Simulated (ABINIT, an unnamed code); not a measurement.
# SrGaSiH (P3m1): G0W0 on several meshes in ABINIT

Aim: the GW shift of SrGaSiH (P3m1) against the k mesh.

Method: LDA and many-body steps on it, plane waves, in ABINIT 10.8.3.

### 1. Set-up

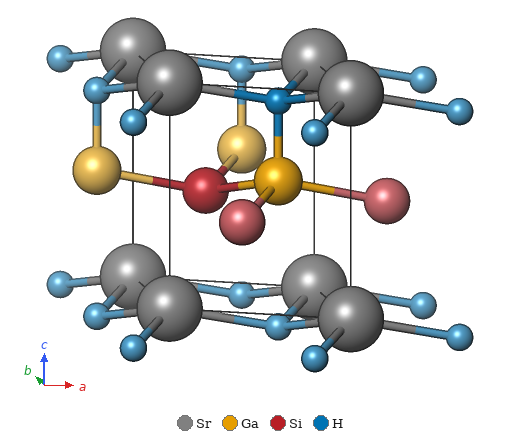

The starting structure, seen slightly off an axis (strontium grey, gallium orange, silicon red, hydrogen blue). Some periodic images of atoms are drawn too.

The cell and positions come from the Crystallography Open Database and are kept as given unless a step says otherwise.

### 2. Empty states on the mesh, 3×3×2 mesh, 155 bands

This step: ABINIT 10.8.3; DFT, LDA, plane waves, norm-conserving pseudopotentials.

The sums over transitions need many empty states on a uniform mesh; this step solves for them.

run.abi reads:

```
acell 3*1.0 Angstrom
rprim 
  4.188100000006 -0.000000000001 0.000000000000
  -2.094050000002 3.627000993595 0.000000000000
  0.000000000000 0.000000000000 5.002500000000
ntypat 4
znucl 38 31 14 1
natom 4
typat 1 2 3 4
xred 
  0.000000000000 0.000000000000 0.000000000000
  0.666666666667 0.333333333333 0.549400000000
  0.333333333333 0.666666666667 0.444400000000
  0.666666666667 0.333333333333 0.903100000000
pp_dirpath "pseudos"
pseudos "Sr.upf, Ga.upf, Si.upf, H.upf"
ecut 45
ngkpt 3 3 2
nshiftk 1
shiftk 0 0 0
kptopt 1
chksymbreak 0
iscf -2
irdden 1
istwfk *1
nband 155
nbdbuf 14
tolwfr 1e-09
nstep 60
prtvol 0
indata_prefix "in"
outdata_prefix "out"
tmpdata_prefix "tmp"
```

On the command line:

```bash
OMP_NUM_THREADS=1 mpirun -n 4 abinit run.abi > log
```

Numbers of over 12 decimals in the logs are rounded to 6 here.

Output:

```text
.Version 10.8.3 of ABINIT. v10.8.2 released Aug 2026.

 Symmetries : space group P3 m 1 (#156); Bravais hP (primitive hexag.)
[... echo of the input left out ...]
== DATASET  1 ==================================================================
-   mpi_nproc: 4, omp_nthreads: 1 (-1 if OMP is not activated)

--- !DatasetInfo
iteration_state: {dtset: 1, }
dimensions: {natom: 4, nkpt: 6, mband: 155, nsppol: 1, nspinor: 1, nspden: 1, mpw: 7415, }
cutoff_energies: {ecut:  45.0, pawecutdg:  -1.0, }
[...]
2.83396    2.84704    2.84704    2.85282    2.87678    2.88406    2.88406    2.88480
   2.88480    2.91336    2.92938    2.92938    2.96370    2.96370    2.97149    2.98690
   2.98830    3.00120    3.00352
 prteigrs : prtvol=0 or 1, do not print more k-points.

== END DATASET(S) ==============================================================
================================================================================

 -outvars: echo values of variables after computation  --------
            nband         155
             nkpt           6
          spgroup         156
 [... the other variables as echoed above ...]

 Calculation completed.
```

It took 87 s on 4 MPI ranks of Arm Neoverse V1, shared host; peak memory 0.43 GiB.

This step gave:

- gap: 0.6675 eV
- k of the valence top: 0, 0, 0.5
- k of the conduction bottom: 0.3333, 0.3333, 0
- least direct gap: 0.8800 eV
- k points computed: 6
- lowest point of the top converged band, above the valence top: 67.5327 eV

On this mesh the gap is 0.667 eV.

The density comes from a self-consistent run that is not shown.

### 3. Screening, 3×3×2 mesh, 68 bands, screening to 114.3 eV

The RPA dielectric matrix is built and inverted for each q.

This step: RPA screening on LDA, plane waves, norm-conserving pseudopotentials.

run.abi: that of step 2 with these lines changed.

```diff
@@ -22,10 +22,11 @@
 chksymbreak 0
-iscf -2
-irdden 1
 istwfk *1
-nband 155
-nbdbuf 14
-tolwfr 1e-09
-nstep 60
-prtvol 0
+occopt 1
+irdwfk 1
+optdriver 3
+nband 68
+ecuteps 4.2
+inclvkb 2
+awtr 1
+symchi 1
 indata_prefix "in"
```

Output:

```text
.Version 10.8.3 of ABINIT. v10.8.2 released Aug 2026.

 Symmetries : space group P3 m 1 (#156); Bravais hP (primitive hexag.)
[... echo of the input left out ...]
== DATASET  1 ==================================================================
-   mpi_nproc: 4, omp_nthreads: 1 (-1 if OMP is not activated)

--- !DatasetInfo
iteration_state: {dtset: 1, }
dimensions: {natom: 4, nkpt: 6, mband: 68, nsppol: 1, nspinor: 1, nspden: 1, mpw: 7415, }
cutoff_energies: {ecut:  45.0, pawecutdg:  -1.0, }
electrons: {nelect:   3.60000000E+01, charge:   0.00000000E+00, occopt:   1.00000000E+00, tsmear:   1.00000000E-02, }

 SCREENING: Calculation of the susceptibility and dielectric matrices

 Based on a program developped by R.W. Godby, V. Olevano, G. Onida, and L. Reining.
 Incorporated in ABINIT by V. Olevano, G.-M. Rignanese, and M. Torrent.
.Using double precision arithmetic ; gwpc =  8

[... cell and pseudopotentials left out ...]
--------------------------------------------------------------------------------

 ==== K-mesh for the wavefunctions ====
 Number of points in the irreducible wedge :     6
[... list of points left out ...]
 Together with  6 symmetry operations and time-reversal symmetry
 yields    18 points in the full Brillouin Zone.

 ==== Q-mesh for the screening function ====
 Number of points in the irreducible wedge :     6
[... list of points left out ...]
 Together with  6 symmetry operations and time-reversal symmetry
 yields    18 points in the full Brillouin Zone.

 setmesh: FFT mesh size selected  =    27x   27x   40
          total number of points  =        29160

 vcoul_init : cutoff-mode = AUXILIARY_FUNCTION
 q-points for optical limit:   1
     1)      0.000010    0.000020    0.000030

- screening: taking advantage of time-reversal symmetry
- Maximum band index for partially occupied states nbvw = 18
- Remaining bands to be divided among processors   nbcw = 50
- Number of bands treated by each node ~12

 Number of electrons calculated from density =   36.0000; Expected =   36.0000
 average of density, n =  0.070203
 r_s =    1.5038
 omega_plasma =   25.5583 [eV]

 calculating chi0 at frequencies [eV] :
  1    0.000000E+00    0.000000E+00
  2    0.000000E+00    2.555834E+01

--------------------------------------------------------------------------------
  q-point number  1        q = ( 0.000000, 0.000000, 0.000000) [r.l.u.]
--------------------------------------------------------------------------------
[... chi0 elements left out ...]
 For q-point:  0.000010 0.000020 0.000030
  dielectric constant =  41.3595
  dielectric constant without local fields =  45.8927

  Average fulfillment of the sum rule on Im[epsilon] for q-point    1 :     39.13  [%]
[... wings left out ...]
  q-point number  2        q = ( 0.333333, 0.000000, 0.000000) [r.l.u.]
--------------------------------------------------------------------------------
[... chi0 elements left out ...]
  Average fulfillment of the sum rule on Im[epsilon] for q-point    2 :     44.89  [%]

 [... 4 further q-points ...]
```

The job ended after 17 s (4 MPI ranks; peak memory 0.83 GiB; 67 s of CPU time).

Numbers from this step:

- ε∞ with local fields, on this mesh, along the program's q direction: 41.36
- the same without local fields: 45.89
- plasma frequency: 25.56 eV
- plane waves in the screening matrix: 225

Local fields lower ε∞ by 10 %. On a Γ-centred mesh this coarse the value itself is usually too large, while a short band sum pulls it down.

### 4. 3×3×2

The self-energy is evaluated for the states that the input lists, and the levels follow from it, in one-shot runs by the linearised quasiparticle equation.

This step: G0W0 on LDA, plane waves, norm-conserving pseudopotentials.

run.abi: that of step 3 with these lines changed.

```diff
@@ -25,8 +25,19 @@
 irdwfk 1
-optdriver 3
+optdriver 4
 nband 68
+gwcalctyp 0
+ecutsigx 45
+symsigma 1
+nkptgw 3
+kptgw 
+  0.0000000000 0.0000000000 0.5000000000
+  0.3333333333 0.3333333333 0.0000000000
+  0.0000000000 0.0000000000 0.0000000000
+bdgw 
+  16 21
+  17 20
+  17 21
 ecuteps 4.2
-inclvkb 2
-awtr 1
-symchi 1
+irdscr 1
+ppmodel 1
 indata_prefix "in"
```

Output:

```text
.Version 10.8.3 of ABINIT. v10.8.2 released Aug 2026.

 Symmetries : space group P3 m 1 (#156); Bravais hP (primitive hexag.)
[... echo of the input left out ...]
== DATASET  1 ==================================================================
-   mpi_nproc: 4, omp_nthreads: 1 (-1 if OMP is not activated)

--- !DatasetInfo
iteration_state: {dtset: 1, }
dimensions: {natom: 4, nkpt: 6, mband: 68, nsppol: 1, nspinor: 1, nspden: 1, mpw: 7415, }
cutoff_energies: {ecut:  45.0, pawecutdg:  -1.0, }
electrons: {nelect:   3.60000000E+01, charge:   0.00000000E+00, occopt:   1.00000000E+00, tsmear:   1.00000000E-02, }

 SIGMA: Calculation of the GW corrections

 Based on a program developped by R.W. Godby, V. Olevano, G. Onida, and L. Reining.
 Incorporated in ABINIT by V. Olevano, G.-M. Rignanese, and M. Torrent.
.Using double precision arithmetic ; gwpc =  8

[... cell and pseudopotentials left out ...]
--------------------------------------------------------------------------------

 ==== K-mesh for the wavefunctions ====
 Number of points in the irreducible wedge :     6
[... list of points left out ...]
 Together with  6 symmetry operations and time-reversal symmetry
 yields    18 points in the full Brillouin Zone.

 ==== Q-mesh for screening function ====
 Number of points in the irreducible wedge :     6
[... list of points left out ...]
 Together with  6 symmetry operations and time-reversal symmetry
 yields    18 points in the full Brillouin Zone.

 vcoul_init : cutoff-mode = AUXILIARY_FUNCTION
 q-points for optical limit:   1
     1)      0.000010    0.000020    0.000030
 setmesh: FFT mesh size selected  =    45x   45x   60
          total number of points  =       121500

 Number of electrons calculated from density =   36.0000; Expected =   36.0000
 average of density, n =  0.070203
 r_s =    1.5038
 omega_plasma =   25.5583 [eV]

 === KS Band Gaps ===
  >>>> For spin  1
   Minimum direct gap =   0.8800 [eV], located at k-point      :   0.0000  0.0000  0.5000
   Fundamental gap    =   0.6674 [eV], Top of valence bands at :   0.0000  0.0000  0.5000
                                       Bottom of conduction at :   0.3333  0.3333  0.0000
 SIGMA fundamental parameters:
 PLASMON POLE MODEL  1
 number of plane-waves for SigmaX                 7415
 number of plane-waves for SigmaC and W            225
 number of plane-waves for wavefunctions          7415
 number of bands                                    68
 number of independent spin polarizations            1
 number of spinorial components                      1
 number of k-points in IBZ                           6
 number of q-points in IBZ                           6
 number of symmetry operations                       6
 number of k-points in BZ                           18
 number of q-points in BZ                           18
 number of frequencies for dSigma/dE                 9
 frequency step for dSigma/dE [eV]                0.25
 number of omega for Sigma on real axis              0
 max omega for Sigma on real axis  [eV]           0.00
 zcut for avoiding poles [eV]                     0.10

 EPSILON^-1 parameters (SCR file):
 dimension of the eps^-1 matrix on file            225
 dimension of the eps^-1 matrix used               225
 number of plane-waves for wavefunctions          7415
 number of bands                                    68
 number of q-points in IBZ                           6
 number of frequencies                               2
 number of real frequencies                          1
 number of imag frequencies                          1

 matrix elements of self-energy operator (all in [eV])

 Perturbative Calculation

--- !SelfEnergy_ee
iteration_state: {dtset: 1, }
kpoint     : [   0.000,    0.000,    0.500, ]
spin       : 1
KS_gap     :    0.880
QP_gap     :    1.731
Delta_QP_KS:    0.851
data: !SigmaeeData |
     Band     E0 <VxcDFT>   SigX SigC(E0)      Z dSigC/dE  Sig(E)    E-E0       E
       16   5.890 -11.718 -13.136   1.445   0.776  -0.289 -11.697   0.021   5.911
       17   5.890 -11.718 -13.136   1.445   0.776  -0.289 -11.697   0.021   5.911
       18   6.154 -10.795 -12.022   1.115   0.775  -0.290 -10.881  -0.086   6.067
       19   7.034 -12.260  -7.595  -3.682   0.777  -0.286 -11.496   0.764   7.798
       20   7.826 -10.740  -6.174  -3.655   0.790  -0.266 -10.021   0.719   8.545
       21   7.826 -10.740  -6.174  -3.655   0.790  -0.266 -10.021   0.719   8.545

--- !SelfEnergy_ee
iteration_state: {dtset: 1, }
kpoint     : [   0.333,    0.333,    0.000, ]
spin       : 1
KS_gap     :    1.565
QP_gap     :    2.155
Delta_QP_KS:    0.589
data: !SigmaeeData |
     Band     E0 <VxcDFT>   SigX SigC(E0)      Z dSigC/dE  Sig(E)    E-E0       E
[...]
--- !SelfEnergy_ee
iteration_state: {dtset: 1, }
kpoint     : [   0.000,    0.000,    0.000, ]
spin       : 1
KS_gap     :    1.462
QP_gap     :    2.003
Delta_QP_KS:    0.541
data: !SigmaeeData |
     Band     E0 <VxcDFT>   SigX SigC(E0)      Z dSigC/dE  Sig(E)    E-E0       E
[...]
19   6.905 -11.241  -6.919  -3.544   0.779  -0.283 -10.635   0.606   7.511
       20   9.244 -10.669  -6.003  -3.960   0.778  -0.285 -10.119   0.549   9.794
       21   9.244 -10.669  -6.003  -3.960   0.778  -0.285 -10.119   0.549   9.794

== END DATASET(S) ==============================================================
================================================================================

 -outvars: echo values of variables after computation  --------
           etotal      0.0000000000E+00
            nband          68
             nkpt           6
          spgroup         156
 [... the other variables as echoed above ...]

 Calculation completed.
```

It took 9.4 s on 4 MPI ranks; peak memory 0.66 GiB.

This step gave:

- G0W0 gap on the points computed: 1.299 eV
- starting gap on the mesh: 0.6675 eV
- k of the valence top: 0, 0, 0.5
- k of the conduction bottom: 0.3333, 0.3333, 0
- Z at the valence top: 0.775
- Z at the conduction bottom: 0.793
- least direct G0W0 gap on the computed points: 1.731 eV

The gap on the mesh goes from 0.67 eV to 1.30 eV, a correction of +0.63 eV.

### 5. Empty states on the mesh, 3×3×4 mesh, 74 bands

This step: DFT, LDA, plane waves, norm-conserving pseudopotentials.

run.abi: that of step 4 with these lines changed.

```diff
@@ -17,3 +17,3 @@
 ecut 45
-ngkpt 3 3 2
+ngkpt 3 3 4
 nshiftk 1
@@ -22,22 +22,10 @@
 chksymbreak 0
+iscf -2
+irdden 1
 istwfk *1
-occopt 1
-irdwfk 1
-optdriver 4
-nband 68
-gwcalctyp 0
-ecutsigx 45
-symsigma 1
-nkptgw 3
-kptgw 
-  0.0000000000 0.0000000000 0.5000000000
-  0.3333333333 0.3333333333 0.0000000000
-  0.0000000000 0.0000000000 0.0000000000
-bdgw 
-  16 21
-  17 20
-  17 21
-ecuteps 4.2
-irdscr 1
-ppmodel 1
+nband 74
+nbdbuf 6
+tolwfr 1e-09
+nstep 60
+prtvol 0
 indata_prefix "in"
```

Output:

```text
.Version 10.8.3 of ABINIT. v10.8.2 released Aug 2026.

 Symmetries : space group P3 m 1 (#156); Bravais hP (primitive hexag.)
[... echo of the input left out ...]
== DATASET  1 ==================================================================
-   mpi_nproc: 4, omp_nthreads: 1 (-1 if OMP is not activated)

--- !DatasetInfo
iteration_state: {dtset: 1, }
dimensions: {natom: 4, nkpt: 10, mband: 74, nsppol: 1, nspinor: 1, nspden: 1, mpw: 7431, }
cutoff_energies: {ecut:  45.0, pawecutdg:  -1.0, }
[...]
1.32976    1.32976    1.35106    1.35106    1.36005    1.39928    1.40130    1.43548
   1.43548    1.49937    1.49937    1.51293    1.51293    1.53493    1.54202    1.54205
   1.56398    1.57647
 prteigrs : prtvol=0 or 1, do not print more k-points.

== END DATASET(S) ==============================================================
================================================================================

 -outvars: echo values of variables after computation  --------
            nband          74
             nkpt          10
          spgroup         156
 [... the other variables as echoed above ...]

 Calculation completed.
```

Wall time 46 s (4 MPI ranks); peak memory 0.39 GiB.

Numbers from this step:

```yaml
gap: 0.6675 eV
k_of_the_valence_top: 0, 0, 0.5
k_of_the_conduction_bottom: 0.3333, 0.3333, 0
least_direct_gap: 0.8800 eV
k_points_computed: 10
lowest_point_of_the_top_converged_band_above_the_valence_top: 34.00 eV
```

On this mesh the gap is 0.667 eV.

### 6. Screening, 3×3×4 mesh, 68 bands, screening to 114.3 eV

This step: RPA screening on LDA, plane waves, norm-conserving pseudopotentials.

run.abi: that of step 5 with these lines changed.

```diff
@@ -22,10 +22,11 @@
 chksymbreak 0
-iscf -2
-irdden 1
 istwfk *1
-nband 74
-nbdbuf 6
-tolwfr 1e-09
-nstep 60
-prtvol 0
+occopt 1
+irdwfk 1
+optdriver 3
+nband 68
+ecuteps 4.2
+inclvkb 2
+awtr 1
+symchi 1
 indata_prefix "in"
```

Output:

```text
.Version 10.8.3 of ABINIT. v10.8.2 released Aug 2026.

 Symmetries : space group P3 m 1 (#156); Bravais hP (primitive hexag.)
[... echo of the input left out ...]
== DATASET  1 ==================================================================
-   mpi_nproc: 4, omp_nthreads: 1 (-1 if OMP is not activated)

--- !DatasetInfo
iteration_state: {dtset: 1, }
dimensions: {natom: 4, nkpt: 10, mband: 68, nsppol: 1, nspinor: 1, nspden: 1, mpw: 7431, }
cutoff_energies: {ecut:  45.0, pawecutdg:  -1.0, }
electrons: {nelect:   3.60000000E+01, charge:   0.00000000E+00, occopt:   1.00000000E+00, tsmear:   1.00000000E-02, }

 SCREENING: Calculation of the susceptibility and dielectric matrices

 Based on a program developped by R.W. Godby, V. Olevano, G. Onida, and L. Reining.
 Incorporated in ABINIT by V. Olevano, G.-M. Rignanese, and M. Torrent.
.Using double precision arithmetic ; gwpc =  8

[... cell and pseudopotentials left out ...]
--------------------------------------------------------------------------------

 ==== K-mesh for the wavefunctions ====
 Number of points in the irreducible wedge :    10
[... list of points left out ...]
 Together with  6 symmetry operations and time-reversal symmetry
 yields    36 points in the full Brillouin Zone.

 ==== Q-mesh for the screening function ====
 Number of points in the irreducible wedge :    10
[... list of points left out ...]
 Together with  6 symmetry operations and time-reversal symmetry
 yields    36 points in the full Brillouin Zone.

 setmesh: FFT mesh size selected  =    27x   27x   40
          total number of points  =        29160

 vcoul_init : cutoff-mode = AUXILIARY_FUNCTION
 q-points for optical limit:   1
     1)      0.000010    0.000020    0.000030

- screening: taking advantage of time-reversal symmetry
- Maximum band index for partially occupied states nbvw = 18
- Remaining bands to be divided among processors   nbcw = 50
- Number of bands treated by each node ~12

 Number of electrons calculated from density =   36.0000; Expected =   36.0000
 average of density, n =  0.070203
 r_s =    1.5038
 omega_plasma =   25.5583 [eV]

 calculating chi0 at frequencies [eV] :
  1    0.000000E+00    0.000000E+00
  2    0.000000E+00    2.555834E+01

--------------------------------------------------------------------------------
  q-point number  1        q = ( 0.000000, 0.000000, 0.000000) [r.l.u.]
--------------------------------------------------------------------------------
[... chi0 elements left out ...]
 For q-point:  0.000010 0.000020 0.000030
  dielectric constant =  34.2740
  dielectric constant without local fields =  38.0295

  Average fulfillment of the sum rule on Im[epsilon] for q-point    1 :     39.13  [%]
[... wings left out ...]
  q-point number  2        q = ( 0.333333, 0.000000, 0.000000) [r.l.u.]
--------------------------------------------------------------------------------
[... chi0 elements left out ...]
  Average fulfillment of the sum rule on Im[epsilon] for q-point    2 :     44.85  [%]

 [... 8 further q-points ...]
```

It took 40 s on 4 MPI ranks; peak memory 1.1 GiB.

This step gave:

```
ε∞ with local fields, on this mesh, along the program's q direction : 34.27
the same without local fields                                       : 38.03
plasma frequency                                                    : 25.56 eV
plane waves in the screening matrix                                 : 225
```

(Part 1 of 2 ends here.)

[Paths, hosts, dates, memory and timing lines, banners, echoed tables and standing remarks are left out of the program output.]

[Logs are printed without paths, hosts, clocks, repeated set-up lines and the standing remarks that a program may print on its own settings, such as how far it seeks lower states.]

[Runs of the session that timed out or met a known fault of the program may be left out.]

[Hosts, paths, dates, database ids (printed as entryN), source tags and the programs' standing remarks are cut or masked in the printed files.]

[G0W0 gaps are taken among the corrected bands and points alone; a level outside them can change the order at an edge.]

[Where the unnamed code stands beside ABINIT at settings called matched, ABINIT's density can come from a denser mesh and the files from another edition; pairs whose starting gaps differed by over 0.03 eV were left out, so agreement reads better than it is.]
